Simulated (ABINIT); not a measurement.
# Phonons of CsH (Fm-3m) against volume, part 2 of 5

Wanted: mode Grüneisen parameters of CsH (Fm-3m).

ABINIT 10.8.3; DFT LDA, scalar-relativistic, plane waves, PseudoDojo norm-conserving pseudopotentials.

So far. Step 3 (Relaxing the cell and atoms): The volume changes by -12.7 % in this run and stands -12.7 % from the first cell. Step 6 (Linear response at Γ): The acoustic modes at Γ come out as far as 0.1 cm⁻¹ from zero, where they should vanish, a small numerical error; the Born charges miss their sum rule by 0.0043 e, which is good.

The database entry behind the starting cell differs from later determinations by our own check (0.1 to 0.3 % short, probably kX units), so it need not match the best structure at ambient conditions.

## (7) Modes with the sum rule

anaddb reads the merged derivatives, imposes the acoustic sum rule and charge neutrality, and adds the LO-TO term along chosen directions.

Input file anaddb.abi:

```
ddb_filepath "gamma_DDB"
output_file "anaddb.abo"
outdata_prefix "anaddb"
asr 1
chneut 1
enunit 2
eivec 1
nph1l 1
qph1l 0.0 0.0 0.0 1.0
dieflag 1
nph2l 3
qph2l 
    1.0 0.0 0.0 0.0
    0.0 0.0 1.0 0.0
    1.0 1.0 1.0 0.0
```

Input file mrgddb.in:

```
gamma_DDB
merged
2
dfpt_gammao_DS2_DDB
gso_DDB
```

The run is started by

```
> mrgddb < mrgddb.in > mrgddb.log
> OMP_NUM_THREADS=1 anaddb anaddb.abi > anaddb.log
```

Numbers of over 12 decimals in the logs are rounded to 6 here.

anaddb.abo, the main output file:

```text
[banners, grids, parts of the stress and lines that vanish by symmetry left out]
-outvars_anaddb: echo values of input variables ----------------------

 Flags :
[...]
Dielectric Tensor and Effective Charges
[...]
Effective charge tensors after
[...]
Phonon wavevector (reduced coordinates) :  0.00000  0.00000  0.00000
 Phonon energies in Hartree :
[...]
Phonon energies in meV     :
-  0.000000E+00  0.000000E+00  0.000000E+00  5.606959E+01  5.606959E+01
-  5.606959E+01
 Phonon frequencies in cm-1    :
-  0.000000E+00  0.000000E+00  0.000000E+00  4.522317E+02  4.522317E+02
-  4.522317E+02
 Phonon frequencies in Thz     :
-  0.000000E+00  0.000000E+00  0.000000E+00  1.355757E+01  1.355757E+01
-  1.355757E+01
 Phonon energies in Kelvin  :
-  0.000000E+00  0.000000E+00  0.000000E+00  6.506605E+02  6.506605E+02
-  6.506605E+02
[...]
-  1  0.00000000E+00  0.00000000E+00  2.02398817E-03
-     0.00000000E+00  0.00000000E+00  0.00000000E+00
-  2  0.00000000E+00  0.00000000E+00  2.02399342E-03
-     0.00000000E+00  0.00000000E+00  0.00000000E+00
[...]
-  1  0.00000000E+00 -2.02398817E-03  0.00000000E+00
-     0.00000000E+00  0.00000000E+00  0.00000000E+00
-  2  0.00000000E+00 -2.02399342E-03  0.00000000E+00
-     0.00000000E+00  0.00000000E+00  0.00000000E+00
[...]
-  1  2.02398818E-03  0.00000000E+00  0.00000000E+00
-     0.00000000E+00  0.00000000E+00  0.00000000E+00
-  2  2.02399343E-03  0.00000000E+00  0.00000000E+00
-     0.00000000E+00  0.00000000E+00  0.00000000E+00
[...]
-  1  0.00000000E+00  0.00000000E+00  1.76260522E-04
-     0.00000000E+00  0.00000000E+00  0.00000000E+00
-  2 -1.52908412E-06  7.44032375E-06 -2.32413831E-02
-     0.00000000E+00  0.00000000E+00  0.00000000E+00
[...]
-  1  0.00000000E+00  1.76260517E-04  0.00000000E+00
-     0.00000000E+00  0.00000000E+00  0.00000000E+00
-  2 -5.73032918E-06 -2.32413825E-02 -7.43994653E-06
-     0.00000000E+00  0.00000000E+00  0.00000000E+00
[...]
-  1  1.76260526E-04  0.00000000E+00  0.00000000E+00
-     0.00000000E+00  0.00000000E+00  0.00000000E+00
-  2 -2.32413836E-02  5.72983939E-06  1.53091846E-06
-     0.00000000E+00  0.00000000E+00  0.00000000E+00
[...]
-     1          0.000000    -0.000000    -0.000002     0.000002
-     2         -0.000000     0.000002    -0.000000     0.000002
-     3         -0.000002    -0.000000    -0.000000     0.000002
-     4          0.000077    -0.000373     1.165454     1.165454
-     5          0.000287     1.165454     0.000373     1.165454
-     6          1.165454    -0.000287    -0.000077     1.165454
[...]
-   1     Real    0.0000E+00  0.0000E+00  0.0000E+00  0.0000E+00  0.0000E+00  0.0000E+00  0.0000E+00
[...]
-   2     Real    0.0000E+00  0.0000E+00  0.0000E+00  0.0000E+00  0.0000E+00  0.0000E+00  0.0000E+00
[...]
-   3     Real    0.0000E+00  0.0000E+00  0.0000E+00  0.0000E+00  0.0000E+00  0.0000E+00  0.0000E+00
[...]
-   4     Real    3.1760E-12  7.5197E-11  7.3373E-04 -1.5454E-11  4.8273E-08 -2.3489E-07  7.3373E-04
[...]
-   5     Real    4.4604E-11  7.3373E-04  7.5189E-11  1.8091E-07  5.7911E-11  2.3488E-07  7.3373E-04
[...]
-   6     Real    7.3373E-04  4.4596E-11  3.1836E-12 -1.8089E-07 -4.8331E-08  1.1915E-11  7.3373E-04
[...]
Phonon at Gamma, with non-analyticity in the
[...]
Phonon energies in Hartree :
[...]
Phonon energies in meV     :
-  0.000000E+00  0.000000E+00  0.000000E+00  5.606959E+01  5.606959E+01
-  8.971457E+01
 Phonon frequencies in cm-1    :
-  0.000000E+00  0.000000E+00  0.000000E+00  4.522317E+02  4.522317E+02
-  7.235968E+02
 Phonon frequencies in Thz     :
-  0.000000E+00  0.000000E+00  0.000000E+00  1.355757E+01  1.355757E+01
-  2.169289E+01
 Phonon energies in Kelvin  :
-  0.000000E+00  0.000000E+00  0.000000E+00  6.506605E+02  6.506605E+02
-  1.041094E+03
[...]
-  1  0.00000000E+00  0.00000000E+00  2.02398817E-03
-     0.00000000E+00  0.00000000E+00  0.00000000E+00
-  2  0.00000000E+00  0.00000000E+00  2.02399342E-03
-     0.00000000E+00  0.00000000E+00  0.00000000E+00
[...]
Phonon at Gamma, with non-analyticity in the
[...]
Phonon energies in Hartree :
[...]
Phonon energies in meV     :
-  0.000000E+00  0.000000E+00  0.000000E+00  5.606959E+01  5.606959E+01
-  8.971457E+01
 Phonon frequencies in cm-1    :
-  0.000000E+00  0.000000E+00  0.000000E+00  4.522317E+02  4.522317E+02
-  7.235968E+02
 Phonon frequencies in Thz     :
-  0.000000E+00  0.000000E+00  0.000000E+00  1.355757E+01  1.355757E+01
-  2.169289E+01
 Phonon energies in Kelvin  :
-  0.000000E+00  0.000000E+00  0.000000E+00  6.506605E+02  6.506605E+02
-  1.041094E+03
[...]
Phonon at Gamma, with non-analyticity in the
[...]
Phonon energies in Hartree :
[...]
Phonon energies in meV     :
-  0.000000E+00  0.000000E+00  0.000000E+00  5.606959E+01  5.606959E+01
-  8.971457E+01
 Phonon frequencies in cm-1    :
-  0.000000E+00  0.000000E+00  0.000000E+00  4.522317E+02  4.522317E+02
-  7.235968E+02
 Phonon frequencies in Thz     :
-  0.000000E+00  0.000000E+00  0.000000E+00  1.355757E+01  1.355757E+01
-  2.169289E+01
 Phonon energies in Kelvin  :
-  0.000000E+00  0.000000E+00  0.000000E+00  6.506605E+02  6.506605E+02
-  1.041094E+03
[...]
-  1  1.63857874E-05 -2.02336198E-03 -4.76021458E-05
-     0.00000000E+00  0.00000000E+00  0.00000000E+00
-  2  1.63869131E-05 -2.02336615E-03 -4.76011862E-05
-     0.00000000E+00  0.00000000E+00  0.00000000E+00
[...]
-  1  2.02388795E-03  1.61054657E-05  1.20970231E-05
-     0.00000000E+00  0.00000000E+00  0.00000000E+00
-  2  2.02389212E-03  1.61044257E-05  1.20959727E-05
-     0.00000000E+00  0.00000000E+00  0.00000000E+00
[...]
-  1  2.99491620E-05  1.06931831E-04 -1.36880993E-04
-     0.00000000E+00  0.00000000E+00  0.00000000E+00
-  2 -3.94904054E-03 -1.40998314E-02  1.80488720E-02
-     0.00000000E+00  0.00000000E+00  0.00000000E+00
[...]
-  1  1.40765400E-04 -9.63194349E-05 -4.44459647E-05
-     0.00000000E+00  0.00000000E+00  0.00000000E+00
-  2 -1.85610626E-02  1.27005007E-02  5.86056186E-03
-     0.00000000E+00  0.00000000E+00  0.00000000E+00
[...]
Direction                     Dielectric constant
[...]
0.00000   0.00000   1.00000      9.32991620
   1.00000   1.00000   1.00000      9.32991620
-
```

It took 0.51 s on 1 thread of Arm Neoverse V1, shared host.

This step gave:

```
mean static dielectric constant      : 9.330
highest mode moved by the LO-TO term : 723.6 cm⁻¹
```

No LO-TO term; unit eigenvectors of the mass-weighted matrix, from anaddb's displacements. Modes at Γ, with each element's share of the kinetic energy:

```csv
mode,frequency (cm⁻¹),symmetry,Cs %,H %
1,0.0,acoustic,99,1
2,0.0,acoustic,99,1
3,0.0,acoustic,99,1
4,452.2,T1u,1,99
5,452.2,T1u,1,99
6,452.2,T1u,1,99
```

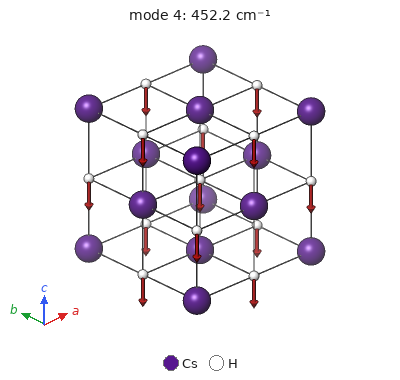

Displacement patterns of mode 4 at Γ; arrows are exaggerated. Some periodic images of atoms are drawn too.

Trace of the oscillator strength, degenerate modes summed. Lines of the infrared spectrum (strongest = 100):

```csv
position (cm⁻¹),lines merged,"IR intensity, relative"
452,3,100
```

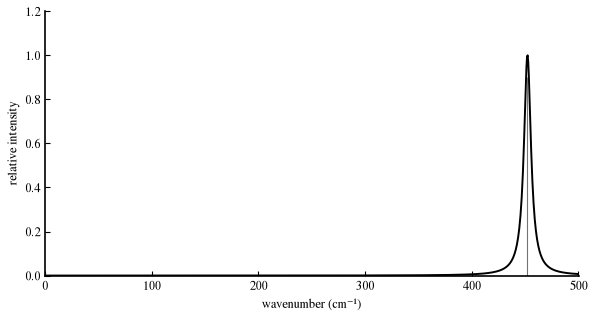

The infrared spectrum, broadened with Lorentzians of width 8 cm⁻¹; bars mark the lines.

Static dielectric tensor (ions relaxed, fixed cell):

```
9.33 0.00 0.00
0.00 9.33 0.00
0.00 0.00 9.33
```

The rule moves no optical mode by more than 0.1 cm⁻¹.

## (8) Phonons on a q mesh

Linear response treats each wavevector in the unit cell, with no supercell; the 2×2×2 mesh fixes the range of the force constants to be had.

Input file dfpt_q.abi:

```
ndtset 2

# wavevectors
qpt1 0.5 0.0 0.0
qpt2 0.5 0.5 0.0

# displacements
getwfk_filepath "gso_WFK"
getwfq_filepath "gso_WFK"
kptopt 3
nqpt 1
rfphon 1
rfatpol 1 2
rfdir 1 1 1
tolvrs 1.0d-10
prtwf 0

# basis, mesh and filling
ecut 31.0
ngkpt 6 6 6
nshiftk 1
shiftk 0.0 0.0 0.0
istwfk *1
occopt 1
nband 5
nstep 100
diemac 9.0
prtebands 0
prtgsr 0

# cell and atoms
acell 3*1.0 Angstrom
rprim 
    -3.047395585 0.0 3.047395585
    0.0 3.047395585 3.047395585
    -3.047395585 3.047395585 0.0
ntypat 2
znucl 55 1
natom 2
typat 1 2
xred 
    0.0 0.0 0.0
    0.5 0.5 0.5
pp_dirpath "./pseudo"
pseudos "Cs.upf, H.upf"
```

The run is started by

```
> OMP_NUM_THREADS=1 mpirun -n 4 abinit dfpt_q.abi > dfpt_q.log
```

dfpt_q.abo, the main output file:

```text
[banners, grids, parts of the stress and lines that vanish by symmetry left out]
- input  file    -> dfpt_q.abi
- output file    -> dfpt_q.abo
- root for input  files -> dfpt_qi
[...]
DATASET    1 : space group Fm -3 m (#225); Bravais cF (face-center cubic)
[...]
nfft =       91125          nkpt =         216
[...]
DATASET    2 : space group Fm -3 m (#225); Bravais cF (face-center cubic)
[...]
nfft =       91125          nkpt =         216
[...]
== DATASET  1 ==================================================================
[...]
cutoff_energies: {ecut:  31.0, pawecutdg:  -1.0, }
[...]
Perturbation : displacement of atom   1   along direction   1
[...]
-ETOT  1   1.518828     -7.286E+02 3.079E+00 1.753E+03
 ETOT  2   1.115838     -4.030E-01 6.894E-03 3.856E+01
 ETOT  3   1.111082     -4.756E-03 2.577E-04 6.606E+01
 ETOT  4   1.107764     -3.319E-03 2.447E-05 1.631E-01
 ETOT  5   1.107736     -2.781E-05 2.865E-06 1.158E-01
[...]
At SCF step   12       vres2   =  3.76E-11 < tolvrs=  1.00E-10 =>converged.
[...]
Perturbation : displacement of atom   1   along direction   2
[...]
-ETOT  1  0.926293     -6.274E+02 3.083E+00 2.235E+01
[...]
At SCF step   10       vres2   =  1.86E-11 < tolvrs=  1.00E-10 =>converged.
[...]
Perturbation : displacement of atom   2   along direction   1
[...]
-ETOT  1   2.324154     -6.244E+01 5.085E-01 2.035E+04
[...]
At SCF step   12       vres2   =  4.35E-12 < tolvrs=  1.00E-10 =>converged.
[...]
Perturbation : displacement of atom   2   along direction   2
[...]
-ETOT  1   1.125269     -6.238E+01 5.014E-01 1.820E+03
[...]
At SCF step   11       vres2   =  8.82E-13 < tolvrs=  1.00E-10 =>converged.
[...]
Phonon wavevector (reduced coordinates) :  0.50000  0.00000  0.00000
 Phonon energies in Hartree :
[...]
Phonon frequencies in cm-1    :
-  4.180738E+01  4.180738E+01  6.408537E+01  5.672646E+02  5.672646E+02
-  7.396676E+02
[...]
== DATASET  2 ==================================================================
[...]
cutoff_energies: {ecut:  31.0, pawecutdg:  -1.0, }
[...]
Perturbation : displacement of atom   1   along direction   1
[...]
-ETOT  1   1.358567     -6.931E+02 3.081E+00 6.163E+02
[...]
At SCF step   10       vres2   =  8.50E-11 < tolvrs=  1.00E-10 =>converged.
[...]
Perturbation : displacement of atom   2   along direction   1
[...]
-ETOT  1   1.289498     -6.303E+01 2.659E-01 7.263E+03
[...]
ETOT 11  0.619654     -6.537E-13 1.956E-13 1.503E-10
 ETOT 12  0.619654      1.457E-12 1.463E-14 4.097E-12
 At SCF step   12       vres2   =  4.10E-12 < tolvrs=  1.00E-10 =>converged.
[...]
Phonon wavevector (reduced coordinates) :  0.50000  0.50000  0.00000
 Phonon energies in Hartree :
[...]
Phonon frequencies in cm-1    :
-  2.743424E+01  2.743424E+01  5.726841E+01  4.717352E+02  4.717352E+02
-  5.190176E+02
[...]
strten1     0.0000000000E+00  0.0000000000E+00  0.0000000000E+00
           strten2     0.0000000000E+00  0.0000000000E+00  0.0000000000E+00
================================================================================
```

Wall time 3.4 min (4 MPI ranks).

Read from the output:

```yaml
lowest_mode_on_the_q_mesh_acoustic_ones_at_the_zone_centre_apart: 27.43 cm⁻¹
```

Frequencies (cm⁻¹) before the sum rule at the irreducible wavevectors but Γ, which is solved apart; negative means imaginary. Frequencies by wavevector:

```csv
q (fractions),star,mode 1,mode 2,mode 3,mode 4,mode 5,mode 6
0.5 0 0,4,41.81,41.81,64.09,567.3,567.3,739.7
0.5 0.5 0,3,27.43,27.43,57.27,471.7,471.7,519
```

## (9) Dispersion

anaddb transforms the dynamical matrices to force constants, with the dipole-dipole part treated apart, and back along the path; points of the mesh come back as solved, but for the sum rule and, in polar crystals, the LO-TO term at Γ; the rest is interpolation.

Input file anaddb.abi:

```
ddb_filepath "all_DDB"
output_file "anaddb.abo"
outdata_prefix "anaddb"
ifcflag 1
ngqpt 2 2 2
nqshft 1
q1shft 0.0 0.0 0.0
asr 1
chneut 1
dipdip 1
dipquad 0
quadquad 0
enunit 0
eivec 0
nph1l 62
qph1l 
    0.0 5.0d-06 5.0d-06 1.0
    0.0 0.05 0.05 1.0
    0.0 0.1 0.1 1.0
    0.0 0.15 0.15 1.0
    0.0 0.2 0.2 1.0
    0.0 0.25 0.25 1.0
    0.0 0.3 0.3 1.0
    0.0 0.35 0.35 1.0
    0.0 0.4 0.4 1.0
    0.0 0.45 0.45 1.0
    0.0 0.5 0.5 1.0
    0.0 0.5125 0.4875 1.0
    0.0 0.525 0.475 1.0
    0.0 0.5375 0.4625 1.0
    0.0 0.55 0.45 1.0
    0.0 0.5625 0.4375 1.0
    0.0 0.575 0.425 1.0
    0.0 0.5875 0.4125 1.0
    0.0 0.6 0.4 1.0
    0.0 0.6125 0.3875 1.0
    0.0 0.625 0.375 1.0
    -0.375 0.375 0.0 1.0
    -0.3375 0.3375 0.0 1.0
    -0.3 0.3 0.0 1.0
    -0.2625 0.2625 0.0 1.0
    -0.225 0.225 0.0 1.0
    -0.1875 0.1875 0.0 1.0
    -0.15 0.15 0.0 1.0
    -0.1125 0.1125 0.0 1.0
    -0.075 0.075 0.0 1.0
    -0.0375 0.0375 0.0 1.0
    0.0 5.0d-06 0.0 1.0
    0.0 0.05 0.0 1.0
    0.0 0.1 0.0 1.0
    0.0 0.15 0.0 1.0
    0.0 0.2 0.0 1.0
    0.0 0.25 0.0 1.0
    0.0 0.3 0.0 1.0
    0.0 0.35 0.0 1.0
    0.0 0.4 0.0 1.0
    0.0 0.45 0.0 1.0
    0.0 0.5 0.0 1.0
    -0.025 0.5 0.025 1.0
    -0.05 0.5 0.05 1.0
    -0.075 0.5 0.075 1.0
    -0.1 0.5 0.1 1.0
    -0.125 0.5 0.125 1.0
    -0.15 0.5 0.15 1.0
    -0.175 0.5 0.175 1.0
    -0.2 0.5 0.2 1.0
    -0.225 0.5 0.225 1.0
    -0.25 0.5 0.25 1.0
    -0.225 0.5 0.275 1.0
    -0.2 0.5 0.3 1.0
    -0.175 0.5 0.325 1.0
    -0.15 0.5 0.35 1.0
    -0.125 0.5 0.375 1.0
    -0.1 0.5 0.4 1.0
    -0.075 0.5 0.425 1.0
    -0.05 0.5 0.45 1.0
    -0.025 0.5 0.475 1.0
    0.0 0.5 0.5 1.0
```

Input file mrgddb.in:

```
all_DDB
merged
3
dfpt_gammao_DS2_DDB
dfpt_qo_DS1_DDB
dfpt_qo_DS2_DDB
```

The run is started by

```
> mrgddb < mrgddb.in > mrgddb.log
> OMP_NUM_THREADS=1 anaddb anaddb.abi > anaddb.log
```

anaddb.abo, the main output file:

```text
[banners, grids, parts of the stress and lines that vanish by symmetry left out]
-outvars_anaddb: echo values of input variables ----------------------

 Flags :
[...]
Dielectric Tensor and Effective Charges
[...]
Effective charge tensors after
[...]
Phonon wavevector (reduced coordinates) :  0.00000  0.00001  0.00001
 Phonon energies in Hartree :
[...]
Phonon frequencies in cm-1    :
-  0.000000E+00  0.000000E+00  0.000000E+00  4.522317E+02  4.522317E+02
-  7.235968E+02
[...]
Phonon wavevector (reduced coordinates) :  0.00000  0.05000  0.05000
 Phonon energies in Hartree :
[...]
Phonon frequencies in cm-1    :
-  6.749275E+00  6.749275E+00  1.508757E+01  4.575678E+02  4.575678E+02
-  7.224214E+02
[...]
Phonon wavevector (reduced coordinates) :  0.00000  0.10000  0.10000
 Phonon energies in Hartree :
[...]
Phonon frequencies in cm-1    :
-  1.276789E+01  1.276789E+01  2.906403E+01  4.713910E+02  4.713910E+02
-  7.181081E+02
[...]
Phonon wavevector (reduced coordinates) :  0.00000  0.15000  0.15000
 Phonon energies in Hartree :
[...]
Phonon frequencies in cm-1    :
-  1.768556E+01  1.768556E+01  4.105560E+01  4.883686E+02  4.883686E+02
-  7.086581E+02
[...]
Phonon wavevector (reduced coordinates) :  0.00000  0.20000  0.20000
 Phonon energies in Hartree :
[...]
Phonon frequencies in cm-1    :
-  2.148439E+01  2.148439E+01  5.052690E+01  5.025853E+02  5.025853E+02
-  6.918006E+02
  Phonon wavevector (reduced coordinates) :  0.00000  0.25000  0.25000
 Phonon energies in Hartree :
[...]
Phonon frequencies in cm-1    :
-  2.428133E+01  2.428133E+01  5.722810E+01  5.097045E+02  5.097045E+02
-  6.661658E+02
  Phonon wavevector (reduced coordinates) :  0.00000  0.30000  0.30000
 Phonon energies in Hartree :
[...]
Phonon frequencies in cm-1    :
-  2.617610E+01  2.617610E+01  6.108196E+01  5.080936E+02  5.080936E+02
-  6.323668E+02
  Phonon wavevector (reduced coordinates) :  0.00000  0.35000  0.35000
 Phonon energies in Hartree :
[...]
Phonon frequencies in cm-1    :
-  2.723764E+01  2.723764E+01  6.215186E+01  4.990942E+02  4.990942E+02
-  5.937609E+02
  Phonon wavevector (reduced coordinates) :  0.00000  0.40000  0.40000
 Phonon energies in Hartree :
[...]
Phonon frequencies in cm-1    :
-  2.759155E+01  2.759155E+01  6.085743E+01  4.866091E+02  4.866091E+02
-  5.566246E+02
  Phonon wavevector (reduced coordinates) :  0.00000  0.45000  0.45000
 Phonon energies in Hartree :
[...]
Phonon frequencies in cm-1    :
-  2.752454E+01  2.752454E+01  5.849065E+01  4.759273E+02  4.759273E+02
-  5.292008E+02
  Phonon wavevector (reduced coordinates) :  0.00000  0.50000  0.50000
 Phonon energies in Hartree :
[...]
Phonon frequencies in cm-1    :
-  2.743414E+01  2.743414E+01  5.726838E+01  4.717347E+02  4.717347E+02
-  5.190171E+02
  Phonon wavevector (reduced coordinates) :  0.00000  0.51250  0.48750
 Phonon energies in Hartree :
[...]
Phonon frequencies in cm-1    :
-  2.758559E+01  2.788533E+01  5.719839E+01  4.721011E+02  4.728346E+02
-  5.193420E+02
  Phonon wavevector (reduced coordinates) :  0.00000  0.52500  0.47500
 Phonon energies in Hartree :
[...]
Phonon frequencies in cm-1    :
-  2.802861E+01  2.917117E+01  5.698927E+01  4.731896E+02  4.760995E+02
-  5.203083E+02
  Phonon wavevector (reduced coordinates) :  0.00000  0.53750  0.46250
 Phonon energies in Hartree :
[...]
Phonon frequencies in cm-1    :
-  2.873145E+01  3.111930E+01  5.664355E+01  4.749677E+02  4.814268E+02
-  5.218904E+02
[...]
-  4.180736E+01  4.180736E+01  6.408535E+01  5.672642E+02  5.672642E+02
-  7.396673E+02
  Phonon wavevector (reduced coordinates) : -0.02500  0.50000  0.02500
 Phonon energies in Hartree :
[...]
Phonon frequencies in cm-1    :
-  4.176883E+01  4.200780E+01  6.385132E+01  5.655955E+02  5.666758E+02
-  7.358198E+02
  Phonon wavevector (reduced coordinates) : -0.05000  0.50000  0.05000
 Phonon energies in Hartree :
[...]
Phonon frequencies in cm-1    :
-  4.166797E+01  4.256042E+01  6.315444E+01  5.607760E+02  5.649060E+02
-  7.245465E+02
  Phonon wavevector (reduced coordinates) : -0.07500  0.50000  0.07500
 Phonon energies in Hartree :
[...]
Phonon frequencies in cm-1    :
-  4.154693E+01  4.333433E+01  6.201063E+01  5.533614E+02  5.619662E+02
-  7.066354E+02
  Phonon wavevector (reduced coordinates) : -0.10000  0.50000  0.10000
 Phonon energies in Hartree :
[...]
Phonon frequencies in cm-1    :
-  4.146981E+01  4.415540E+01  6.044822E+01  5.442644E+02  5.579482E+02
-  6.833377E+02
  Phonon wavevector (reduced coordinates) : -0.12500  0.50000  0.12500
 Phonon energies in Hartree :
[...]
Phonon frequencies in cm-1    :
-  4.151533E+01  4.485451E+01  5.851308E+01  5.347235E+02  5.530913E+02
-  6.562868E+02
  Phonon wavevector (reduced coordinates) : -0.15000  0.50000  0.15000
 Phonon energies in Hartree :
[...]
Phonon frequencies in cm-1    :
[...]
Phonon wavevector (reduced coordinates) : -0.02500  0.50000  0.47500
 Phonon energies in Hartree :
[...]
Phonon frequencies in cm-1    :
-  2.778385E+01  2.827407E+01  5.712851E+01  4.730820E+02  4.733014E+02
-  5.196611E+02
  Phonon wavevector (reduced coordinates) :  0.00000  0.50000  0.50000
 Phonon energies in Hartree :
[...]
Phonon frequencies in cm-1    :
-  2.743414E+01  2.743414E+01  5.726838E+01  4.717347E+02  4.717347E+02
-  5.190171E+02
-
```

Wall time 0.62 s (1 thread).

This step gave:

```yaml
lowest_frequency_on_the_path: 0 cm⁻¹
```

Anaddb, dipole-dipole term. Phonon branches along the path, in cm⁻¹:

```csv
point,branch 1,branch 2,branch 3,branch 4,branch 5,branch 6
Γ,0,0,0,452,452,724
X,27,27,57,472,472,519
U,37,49,51,500,545,559
jump to K,37,49,51,500,545,559
Γ,0,0,0,452,452,724
L,42,42,64,567,567,740
W,45,45,48,532,534,534
X,27,27,57,472,472,519
```

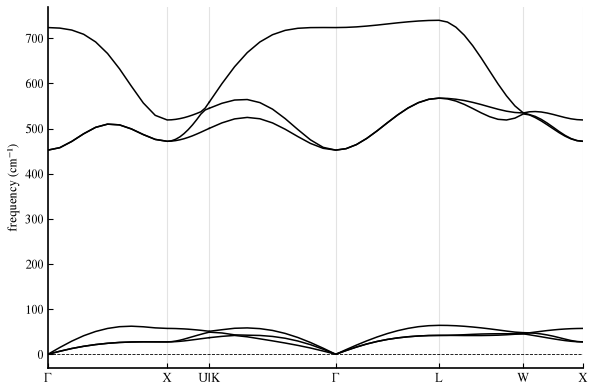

Phonon branches along the path.

All branches are real along the path.

(Part 2 of 5 ends here.)

[Host names and launcher messages were left out of these logs when they were recorded.]

[Logs are printed without paths, hosts, clocks, repeated set-up lines and the standing remarks that a program may print on its own settings, such as how far it seeks lower states.]

[Hosts, paths, dates, database ids (printed as entryN), source tags and the programs' standing remarks are cut or masked in the printed files.]
